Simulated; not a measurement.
# O_C in SiC (P6_3mc), charge 0

One charge state (0) of a substitutional impurity in SiC (P6_3mc), run in a cell of 108 host atoms with 1 C taken out and 1 O put in.

Program: an electronic-structure code. Level of theory: plane-wave PAW DFT, r2SCAN; relaxation and single points of a defect supercell. Results are calculated unless marked as measured.

### Step 1. The structure

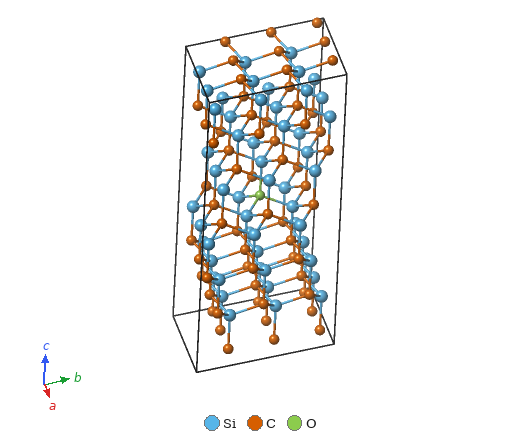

Start, viewed from a free direction; silicon blue, carbon orange, oxygen green. Bonds to atoms that aren't drawn are left out. Some periodic images of atoms are drawn too.

The cell holds 108 atoms: 54 Si, 53 C and 1 O. Its edges and angles: a = 9.236 Å, b = 9.236 Å, c = 15.108 Å, α = 90.0°, β = 90.0°, γ = 120.0°. It derives from SiC (space group P6_3mc). Nearest the centre at fractional (0.556, 0.444, 0.542): O59 at 0.00 Å, Si89 at 1.89 Å, Si53 at 1.89 Å, Si101 at 1.89 Å, Si51 at 1.89 Å, C23 at 3.08 Å, C47 at 3.08 Å, C11 at 3.08 Å.

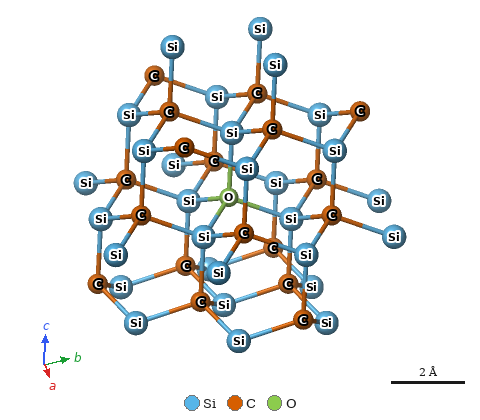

The atoms within 5 Å of the centre.

Screening for the image-charge correction: ε∞ = (7.09, 7.09, 7.35), ε0 = (10.43, 10.43, 10.95), computed on the host (DFPT, PBEsol, on the r2SCAN cell), and a cell off the functional's own equilibrium shifts the ionic part.

The cell's shortest repeat is 9.2 Å.

### Step 2. Relaxation, r2SCAN

Random displacements of about 0.05 Å break the site symmetry at the start, so that the relaxation can reach a distorted minimum if there is one. Forces are taken at one point at (¼, ¼, ¼).

The input, q0.relax/input.yaml:

```yaml
crystal:
  lattice:
    - [3.07866498, 0.0, 0.0]
    - [-1.53933249, 2.66620208, 0.0]
    - [0.0, 0.0, 15.1078644]
  atoms:
    - { symbol: Si, position: [0.33333333, 0.66666667, 0.8329854] }
    - { symbol: Si, position: [0.66666667, 0.33333333, 0.3329854] }
    - { symbol: Si, position: [0.66666667, 0.33333333, 0.66650102] }
    - { symbol: Si, position: [0.33333333, 0.66666667, 0.16650102] }
    - { symbol: Si, position: [0.0, 0.0, 0.49972248] }
    - { symbol: Si, position: [0.0, 0.0, 0.99972248] }
    - { symbol: C, position: [0.0, 0.0, 0.87436694] }
    - { symbol: C, position: [0.0, 0.0, 0.37436694] }
    - { symbol: C, position: [0.33333333, 0.66666667, 0.70799668] }
    - { symbol: C, position: [0.66666667, 0.33333333, 0.20799668] }
    - { symbol: C, position: [0.66666667, 0.33333333, 0.54152848] }
    - { symbol: C, position: [0.33333333, 0.66666667, 0.04152848] }
  supercell: [3, 3, 1]
  defects: [{ substitution: { at: 58, symbol: O } }]
basis:
  ecutwfc: 500
  xc_grid: 2
hamiltonian:
  xc: r2scan
  pseudopotentials: { kind: paw, paw: { folder: soft_1 } }
kpoints:
  mp_grid: { grid: [1, 1, 1], shift: [0.25, 0.25, 0.25] }
scf:
  occupations: { method: fixed }
  max_iter: 80
output:
  forces: true
  charged_corrections:
    epsilon: [7.09, 7.09, 7.35]
    static_epsilon: [10.43, 10.43, 10.95]
relax:
  f_tol: 0.02
  max_steps: 80
  random_displacement: { amplitude: 0.05, seed: 8009 }
checkpoint:
  write: "../q0.relax.run"
  compress: false
  write_wavefunctions: true
  write_every: 100000
```

On the command line:

```
dft run input.yaml --threads 4 --pin off --max-ram 15073MiB --backend cpu --events-out ev --progress --plain --runs-dir out
```

Numbers of over 12 decimals in the logs are rounded to 6 here.

The log of the run:

```text
[... repeated set-up lines and file paths are left out, and long positions are rounded to six places ...]
Engine: dft, x86_64-unknown-linux-gnu
Pseudopotentials: kind: paw
Pseudopotential: Si, paw, valence charge 4, recommended cutoff 500 eV (meta_gga), soft_1/Si.paw
Pseudopotential: C, paw, valence charge 4, recommended cutoff 500 eV (meta_gga), soft_1/C.paw
Pseudopotential: O, paw, valence charge 6, recommended cutoff 500 eV (meta_gga), soft_1/O.paw
Functional definition: r2SCAN
  parameter k0 = 0.174
  parameter k1 = 0.065
  parameter a1 = 4.9479
  exchange = r2scan_x(k0 = k0, k1 = k1, a1 = a1)
  correlation = r2scan_c
Crystal: 108 atoms, lattice volume = 1116.095 Å³
Basis set: ecut = 500 eV, 28399 PW (Γ), exchange–correlation on 144×144×240 points (8 copies of the dense FFT grid, shifted against one another)
Bands: 325, of which v1, the nominal top of the filled ones, is band 217 counted from 1 (216 counted from 0)
Symmetry: 1 space group operations
k-points: 1
Non-local potential: Si, projectors of the file, l = 0: 2, l = 1: 2, l = 2: 1
Non-local potential: C, projectors of the file, l = 0: 2, l = 1: 2, l = 2: 1
Non-local potential: O, projectors of the file, l = 0: 2, l = 1: 2, l = 2: 1
PAW form: soft (Blöchl's): semilocal exchange-correlation on the pseudo side does not see the compensation charge
PAW frozen core: Si, regenerated for the run's functional (the file was generated under x = pbe(κ = 0.804, μ = 0.219515), c = pbe(β = 0.066725))
PAW frozen core: C, regenerated for the run's functional (the file was generated under x = pbe(κ = 0.804, μ = 0.219515), c = pbe(β = 0.066725))
PAW frozen core: O, regenerated for the run's functional (the file was generated under x = pbe(κ = 0.804, μ = 0.219515), c = pbe(β = 0.066725))
PAW one-centre angular grid: Si, 302 points (default); XC on 160 Gauss nodes
PAW one-centre angular grid: C, 302 points (default); XC on 219 of its mesh's 2255 points in the sphere
PAW one-centre angular grid: O, 302 points (default); XC on 160 Gauss nodes
Initial density: superposition of atomic densities (chi_scale 0.1, normalization cell, long waves kept (reshape's long-wave potential 0.56 eV rms))
Initial wavefunctions: pseudopotential atomic-orbital guess
Functional: x = r2scan, c = r2scan; τ floored in thin density (d = 2e-4 eV/Å³)
SCF iter   1: F=—  HF=-48514.851685 eV  |F-HF|=—  |Δ(HF+E_count)|=         —  Δρ=1.36e-1  dr2=2.95e2  dr2_τ=2.79e1  ethr=3.10e-3  ⟨swp⟩=5.0  Hψ=1111  notcnv=0  defer=104
preconditioner: auto → Resta (q_TF=auto, 2.331 Å⁻¹)  ε∞=3.9  [insulator: Δε(μ)=0.039 eV  Ē_g=13.663 eV  n_scr=244 (ndim 8)  ℏωp=23.2 eV  f_vac=0.000  ε∞_Penn≈3.9]
SCF iter   2: F=—  HF=-48445.289942 eV  |F-HF|=—  |Δ(HF+E_count)|=    6.96e1  Δρ=5.18e-2  dr2=2.92e1  dr2_τ=3.48e0  ethr=3.10e-3  ⟨swp⟩=5.0  Hψ=890  notcnv=0  defer=104
SCF iter   3: F=—  HF=-48445.514814 eV  |F-HF|=—  |Δ(HF+E_count)|=   2.25e-1  Δρ=2.24e-2  dr2=4.28e0  dr2_τ=2.74e-1  ethr=3.10e-3  ⟨swp⟩=3.0  Hψ=558  notcnv=0  defer=104
SCF iter   4: F=—  HF=-48445.973199 eV  |F-HF|=—  |Δ(HF+E_count)|=   4.58e-1  Δρ=8.97e-3  dr2=6.91e-1  dr2_τ=6.62e-2  ethr=9.86e-4  ⟨swp⟩=4.0  Hψ=609  notcnv=0  defer=106
SCF iter   5: F=—  HF=-48446.014806 eV  |F-HF|=—  |Δ(HF+E_count)|=   4.16e-2  Δρ=1.99e-3  dr2=5.52e-2  dr2_τ=4.36e-3  ethr=1.59e-4  ⟨swp⟩=3.0  Hψ=557  notcnv=0  defer=106
SCF iter   6: F=—  HF=-48446.011318 eV  |F-HF|=—  |Δ(HF+E_count)|=   3.49e-3  Δρ=6.20e-4  dr2=3.47e-3  dr2_τ=1.51e-4  ethr=1.27e-5  ⟨swp⟩=4.0  Hψ=445  notcnv=0  defer=106
SCF iter   7: F=—  HF=-48446.012232 eV  |F-HF|=—  |Δ(HF+E_count)|=   9.14e-4  Δρ=1.73e-4  dr2=5.19e-4  dr2_τ=1.68e-5  ethr=8.01e-7  ⟨swp⟩=2.0  Hψ=490  notcnv=0  defer=106
SCF iter   8: F=—  HF=-48446.012304 eV  |F-HF|=—  |Δ(HF+E_count)|=   7.25e-5  Δρ=4.22e-5  dr2=2.70e-5  dr2_τ=1.14e-6  ethr=1.20e-7  ⟨swp⟩=3.0  Hψ=385  notcnv=0  defer=106
SCF iter   9: F=-48446.012307 eV  HF=-48446.012308 eV  |F-HF|=1.14e-6  |Δ(HF+E_count)|=   3.73e-6  Δρ=1.03e-5  dr2=2.06e-6  dr2_τ=1.55e-7  ethr=2.30e-9  ⟨swp⟩=6.0  Hψ=969  notcnv=0
SCF 1 converged in 9 iterations: F = -48446.012307 eV  dr2 = 2.06e-6
  greatest PAW one-centre occupation: 0.894 electrons in one spin orbital (limit 2), on the O atom at site 58 (counted from 0), in its partial waves of l = 0
relax step   1: F+E_penalty+E_count = -48446.01230666 eV  Δ(F+E_penalty+E_count) = +0.000e0 eV  max|allowed force component| = 2.995e0 eV/Å  Δτ_max = 0.0000 Å  (9 SCF iters, dr2 threshold 1.00e-5 eV, accepted)
[... the SCF cycles and remarks between the steps are left out from here to the last step ...]
relax step   2: F+E_penalty+E_count = -48448.96723630 eV  Δ(F+E_penalty+E_count) = -2.955e0 eV  max|allowed force component| = 1.408e0 eV/Å  Δτ_max = 0.0892 Å  (6 SCF iters, dr2 threshold 1.00e-4 eV, accepted)
relax step   3: F+E_penalty+E_count = -48449.98547296 eV  Δ(F+E_penalty+E_count) = -1.018e0 eV  max|allowed force component| = 4.653e-1 eV/Å  Δτ_max = 0.2000 Å  (6 SCF iters, dr2 threshold 1.00e-4 eV, accepted)
relax step   4: F+E_penalty+E_count = -48450.04501457 eV  Δ(F+E_penalty+E_count) = -5.954e-2 eV  max|allowed force component| = 1.587e-1 eV/Å  Δτ_max = 0.0590 Å  (5 SCF iters, dr2 threshold 2.37e-5 eV, accepted)
relax step   5: F+E_penalty+E_count = -48450.05406452 eV  Δ(F+E_penalty+E_count) = -9.050e-3 eV  max|allowed force component| = 1.010e-1 eV/Å  Δτ_max = 0.0148 Å  (5 SCF iters, dr2 threshold 2.75e-6 eV, accepted)
relax step   6: F+E_penalty+E_count = -48450.05663512 eV  Δ(F+E_penalty+E_count) = -2.571e-3 eV  max|allowed force component| = 8.278e-2 eV/Å  Δτ_max = 0.0136 Å  (5 SCF iters, dr2 threshold 1.19e-6 eV, accepted)
relax step   7: F+E_penalty+E_count = -48450.06213970 eV  Δ(F+E_penalty+E_count) = -5.505e-3 eV  max|allowed force component| = 2.147e-1 eV/Å  Δτ_max = 0.0840 Å  (6 SCF iters, dr2 threshold 2.78e-6 eV, accepted)
relax step   8: F+E_penalty+E_count = -48450.06034432 eV  Δ(F+E_penalty+E_count) = +1.795e-3 eV  max|allowed force component| = 3.496e-1 eV/Å  Δτ_max = 0.0886 Å  (5 SCF iters, dr2 threshold 3.10e-5 eV, rejected (line search))
relax step   9: F+E_penalty+E_count = -48450.07606848 eV  Δ(F+E_penalty+E_count) = -1.393e-2 eV  max|allowed force component| = 7.736e-2 eV/Å  Δτ_max = 0.0442 Å  (7 SCF iters, accepted)
relax step  10: F+E_penalty+E_count = -48450.07500743 eV  Δ(F+E_penalty+E_count) = +1.061e-3 eV  max|allowed force component| = 1.299e-1 eV/Å  Δτ_max = 0.0530 Å  (6 SCF iters, dr2 threshold 7.77e-7 eV, rejected (line search))
relax step  11: F+E_penalty+E_count = -48450.07698868 eV  Δ(F+E_penalty+E_count) = -9.202e-4 eV  max|allowed force component| = 4.682e-2 eV/Å  Δτ_max = 0.0265 Å  (7 SCF iters, accepted)
SCF iter   1: F=—  HF=-48450.078266 eV  |F-HF|=—  |Δ(HF+E_count)|=         —  Δρ=4.30e-4  dr2=2.31e-3  dr2_τ=2.90e-3  ethr=1.08e-5  ⟨swp⟩=5.0  Hψ=620  notcnv=0  defer=106
SCF iter   2: F=—  HF=-48450.078378 eV  |F-HF|=—  |Δ(HF+E_count)|=   1.12e-4  Δρ=2.22e-4  dr2=4.83e-4  dr2_τ=1.05e-5  ethr=5.33e-7  ⟨swp⟩=2.0  Hψ=550  notcnv=0  defer=106
SCF iter   3: F=—  HF=-48450.078304 eV  |F-HF|=—  |Δ(HF+E_count)|=   7.40e-5  Δρ=9.69e-5  dr2=1.08e-4  dr2_τ=6.23e-6  ethr=1.11e-7  ⟨swp⟩=2.0  Hψ=441  notcnv=0  defer=106
SCF iter   4: F=—  HF=-48450.078318 eV  |F-HF|=—  |Δ(HF+E_count)|=   1.42e-5  Δρ=2.20e-5  dr2=3.81e-6  dr2_τ=3.65e-7  ethr=2.49e-8  ⟨swp⟩=2.0  Hψ=441  notcnv=0  defer=102
SCF iter   5: F=—  HF=-48450.077866 eV  |F-HF|=—  |Δ(HF+E_count)|=   4.52e-4  Δρ=9.17e-6  dr2=6.84e-7  dr2_τ=6.23e-8  ethr=8.79e-10  ⟨swp⟩=2.0  Hψ=441  notcnv=0  defer=101
SCF iter   6: F=-48450.077866 eV  HF=-48450.077866 eV  |F-HF|=7.29e-9  |Δ(HF+E_count)|=   1.38e-7  Δρ=2.15e-6  dr2=4.80e-8  dr2_τ=4.84e-9  ethr=2.30e-11  ⟨swp⟩=4.0  Hψ=1193  notcnv=0
SCF 12 converged in 6 iterations: F = -48450.077866 eV  dr2 = 4.80e-8
relax step  12: F+E_penalty+E_count = -48450.07786573 eV  Δ(F+E_penalty+E_count) = -8.771e-4 eV  max|allowed force component| = 1.701e-2 eV/Å  Δτ_max = 0.0061 Å  (6 SCF iters, accepted)
NSCF: frozen V_eff on 1 k-points
the band table was solved once a step of the walk had ended and its energy, with any forces and stress, was formed, with the checks that follow a solve (1747 applications of the Hamiltonian). They found nothing against the state; [...]
iter 1 solved again at ethr=1.11e-11 eV; its pass at ethr=3.10e-3 eV (dr2=4.83e-8 eV) is discarded
SCF iter   1: F=—  HF=-48450.077866 eV  |F-HF|=—  |Δ(HF+E_count)|=         —  Δρ=2.16e-6  dr2=4.82e-8  dr2_τ=4.86e-9  ethr=1.11e-11  ⟨swp⟩=1.0  Hψ=903  notcnv=0
SCF iter   2: F=-48450.077866 eV  HF=-48450.077866 eV  |F-HF|=6.72e-9  |Δ(HF+E_count)|=   4.97e-9  Δρ=9.94e-7  dr2=9.45e-9  dr2_τ=6.58e-10  ethr=1.11e-11  ⟨swp⟩=4.0  Hψ=926  notcnv=0
SCF 13 converged in 2 iterations: F = -48450.077866 eV  dr2 = 9.45e-9
NSCF: frozen V_eff on 1 k-points
the band table was solved once a step of the walk had ended and its energy, with any forces and stress, was formed, with the checks that follow a solve (1048 applications of the Hamiltonian). They found nothing against the state; [...]
SCF converged after 2 iterations
Free energy (F): -48450.077866 eV
Harris-Foulkes:  -48450.077866 eV  (|F-HF|=6.72e-9)
Internal energy: -48450.077866 eV  (E = F + TS)
E sigma→0 (E₀):  -48450.077866 eV
Fermi energy:    11.614832 eV
--- Per-component energies (eV) ---
  E_band       = 1343.828349
  E_kinetic    = 7293.884353
  E_local      = -5449.969877  (includes V_loc(G=0)·N_el)
  E_nonlocal   = 2406.882094
  E_hartree    = 1867.947606
  E_xc         = -5502.106813
  E_vxc        = -6401.287648  (∫ρ·V_xc dr)
  E_paw        = -33537.106397  (= ΣΔE_a)
  E_vpaw       = -541.404455  (= ΣTr[D̂ρ^β])
  E_aug_tail   = 0.001063  (compensation charges beyond the density's cutoff)
  E_vtau       = 299.827959  (kinetic-family band-sum trace: ∫τ·v_τ [+ j·A + Jᵃ·Aᵃ] dr)
  E_ewald      = -15524.137549
  E_core_change = -5.472344  (= ΣΔE_core)
  E_smearing   = -0.000000  (= −TS)
  E_closure    = -0.000000  (closes the sum)
  Σ components = -48450.077866   (vs F -48450.077866, Δ=0.00e0)
--- Forces (eV/Å), atoms counted from 1 ---
  atom   1  Si     0.00208782     0.00028155    -0.00085103
  atom   2  Si    -0.00192026     0.00184585    -0.00237270
  [... 8 atoms left out ...]
  atom  11  C      0.00265497     0.00017935     0.00038351
  [... 11 atoms left out ...]
  atom  23  C     -0.00839725    -0.00002252    -0.00366521
  [... 23 atoms left out ...]
  atom  47  C     -0.00304305     0.00251287    -0.00203961
  [... 3 atoms left out ...]
  atom  51  Si    -0.00897874     0.00278587     0.01646030
  [... 1 atom left out ...]
  atom  53  Si    -0.00751887     0.00831251     0.00919630
  [... 5 atoms left out ...]
  atom  59  O      0.00676210    -0.00063054    -0.01574910
  [... 11 atoms left out ...]
  atom  71  C     -0.00608886     0.00502084    -0.00292526
  [... 17 atoms left out ...]
  atom  89  Si     0.00290109    -0.00610470     0.00531732
  [... 11 atoms left out ...]
  atom 101  Si    -0.01105092     0.00418578     0.00403928
  [... 5 atoms left out ...]
  atom 107  C     -0.00403427    -0.00364454    -0.00078542
  [... 1 atom left out ...]
  max |Σ_I F_I| component: 6.04e-2 eV/Å
--- Band table (eV) ---
  k-point 0: bands = ["-12.4734", "-6.4078", "-6.1446", "-5.9621", [... 317 left out ...] "18.0819", "18.1081", "18.1236", "18.1521"]
--- Relaxed structure (12 steps of the walk, 10 accepted, 0 SCFs on fresh bases) ---
  F+E_penalty+E_count = -48450.07786573 eV   max|allowed force component| = 1.701e-2 eV/Å
  atoms:
    - { symbol: Si, position: [0.110919, 0.221496, 0.832705] }
    - { symbol: Si, position: [0.221861, 0.110923, 0.333013] }
    [... 8 atoms left out ...]
    - { symbol: C, position: [0.223908, 0.113319, 0.541484] }
    [... 11 atoms left out ...]
    - { symbol: C, position: [0.221471, 0.444926, 0.542207] }
    [... 23 atoms left out ...]
    - { symbol: C, position: [0.552887, 0.105311, 0.541625] }
    [... 3 atoms left out ...]
    - { symbol: Si, position: [0.553805, 0.445635, 0.671779] }
    [... 1 atom left out ...]
    - { symbol: Si, position: [0.324082, 0.332737, 0.499089] }
    [... 5 atoms left out ...]
    - { symbol: O, position: [0.535424, 0.463550, 0.547175] }
    [... 11 atoms left out ...]
    - { symbol: C, position: [0.554619, 0.777949, 0.542204] }
    [... 17 atoms left out ...]
    - { symbol: Si, position: [0.682648, 0.316906, 0.494843] }
    [... 11 atoms left out ...]
    - { symbol: Si, position: [0.666742, 0.675201, 0.499050] }
    [... 5 atoms left out ...]
    - { symbol: C, position: [0.886127, 0.775568, 0.541567] }
    [... 1 atom left out ...]
```

Elapsed: 2.6 min, on 4 threads of Intel Xeon Platinum 8488C (Sapphire Rapids), shared host; peak memory 3.1 GiB; 9.8 min of CPU time.

Relaxation path:

| step | energy less that of the first step (eV) | largest force component (eV/Å) |
| --- | --- | --- |
| 1 | 0.0000 | 2.9948 |
| 2 | -2.9549 | 1.4077 |
| 3 | -3.9732 | 0.4653 |
| 4 | -4.0327 | 0.1587 |
| 5 | -4.0418 | 0.1010 |
| 6 | -4.0443 | 0.0828 |
| 7 | -4.0498 | 0.2147 |
| 8 | -4.0480 | 0.3496 |
| 9 | -4.0638 | 0.0774 |
| 10 | -4.0627 | 0.1299 |
| 11 | -4.0647 | 0.0468 |
| 12 | -4.0656 | 0.0170 |

Relaxation steps 8, 10 were tried and not accepted.

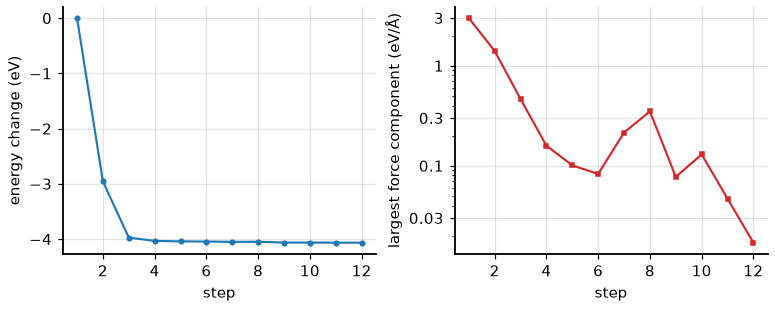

Energy and largest force along the relaxation.

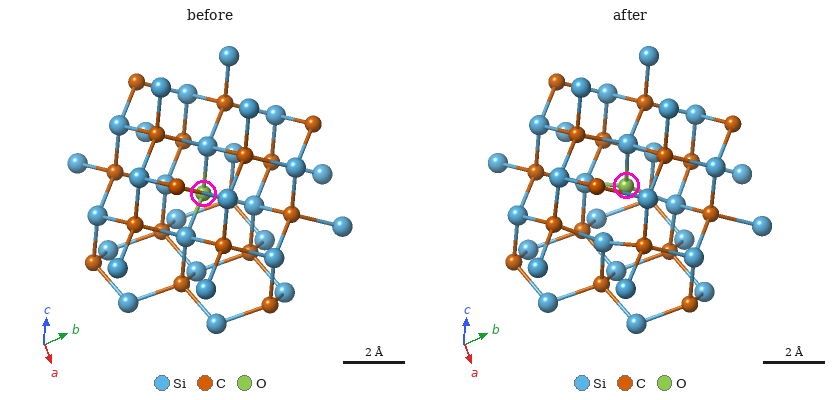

Before and after: the atoms that start within 5 Å of the centre. O59, which moves most, is ringed if it is among them.

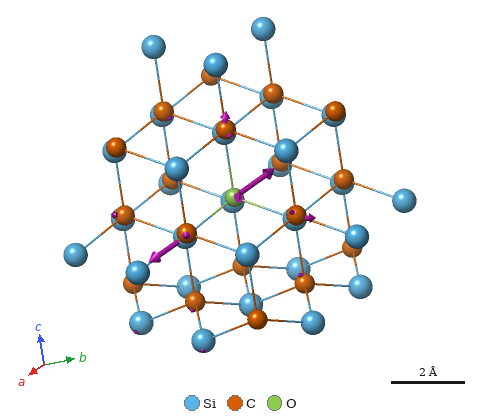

Displacements in the relaxation from the typed sites near the centre, exaggerated, the mean shift taken out; the longest in the cell stands for 0.32 Å.

The atoms that moved most (Å, from the sites as typed, ahead of the random displacement, the mean shift of all atoms taken out):

| atom | dx | dy | dz | length |
| --- | --- | --- | --- | --- |
| O59 | -0.271 | 0.154 | 0.087 | 0.324 |
| Si89 | 0.226 | -0.130 | -0.072 | 0.271 |
| Si51 | -0.019 | 0.011 | 0.082 | 0.085 |
| Si53 | -0.080 | -0.003 | -0.007 | 0.080 |
| Si101 | -0.036 | 0.070 | -0.008 | 0.079 |
| C47 | 0.005 | -0.045 | 0.004 | 0.046 |
| C95 | 0.040 | 0.018 | 0.004 | 0.044 |
| C56 | 0.008 | 0.012 | 0.023 | 0.028 |

The largest force component ends at 0.0170 eV/Å, within the tolerance of 0.02 eV/Å. The energy fell by 4.07 eV, counted from the randomly displaced start.

Neighbours of O59 at the end:

| atom | distance (Å) |
| --- | --- |
| Si53 | 1.855 |
| Si101 | 1.857 |
| Si51 | 1.905 |
| Si89 | 2.480 |
| C23 | 2.819 |
| C71 | 2.820 |
| C57 | 2.847 |
| C56 | 3.059 |
| C104 | 3.061 |
| C11 | 3.073 |
| C107 | 3.077 |
| C45 | 3.091 |
| C93 | 3.095 |

(Continued in part 2 of 2.)

[Logs are printed without paths, hosts, clocks, repeated set-up lines and the standing remarks that a program may print on its own settings, such as how far it seeks lower states.]

[Hosts, paths, dates, database ids (printed as entryN), source tags and the programs' standing remarks are cut or masked in the printed files.]

[A defect's name tells the site on which it was built; relaxed atoms can leave that site.]

[For some hosts the program warned that the k-mesh of the response run may be too coarse for force constants and the static dielectric constant; such warnings are not shown here.]
